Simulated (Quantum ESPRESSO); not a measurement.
# Density of states of CsPbCl₃

CsPbCl₃ (space group Pm3̄m, No. 221), a = 5.605 Å. Computed with PBE in Quantum ESPRESSO (a plane-wave cutoff of 544 eV and 6 × 6 × 6 k-points). The curves are smoothed (Gaussian, σ = 0.3 eV). Zero is the top of the valence band.

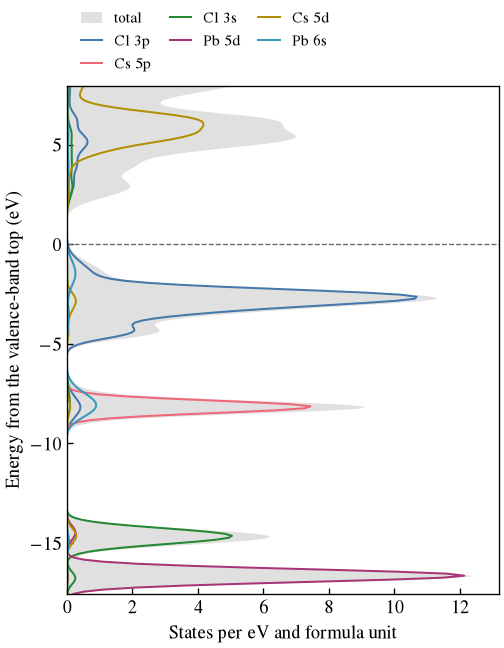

The uppermost 1 eV of the filled states is mostly Cl 3p (62 %) with Pb 6s (29 %). Above the gap of 1.9 eV, the first 1.5 eV of empty states are mostly Pb 6p (72 %). Four groups of filled states stand apart in the plot, at least 1.1 eV from each other: 18 electrons per formula unit between −4.7 and 0.0 eV (Cl 3p leads), 8 electrons per formula unit between −9.0 and −6.8 eV (Cs 5p leads), 6 electrons per formula unit between −15.2 and −14.1 eV (Cl 3s leads) and 10 electrons per formula unit between −16.9 and −16.3 eV (Pb 5d leads).

With PBE, a closed shell like Pb 5d comes out too close to the valence-band top. PBE as a rule gives too small a gap. Spin–orbit coupling is left out. It splits the 6p states of Pb by over 1 eV, which narrows such gaps, often by several tenths of an eV. The Cs 5p level splits in two as well.

Wall times in the study that this comes from, which may hold more runs than are used here (PBE, CsPbCl3, 5 atoms, k-mesh 6×6×6, cutoff 544.2 eV), all on 4 MPI ranks of Intel Xeon Platinum 8375C at 2.90GHz (Ice Lake), shared host:

| program | run | wall time |
| --- | --- | --- |
| Quantum ESPRESSO's pw.x | SCF | 22 s |
| Quantum ESPRESSO's projwfc.x | projections | 2.1 s |

Each time is that of one step. Some steps read the files of earlier runs, which need not all be listed here.

[This study's Quantum ESPRESSO runs used version 7.5.]
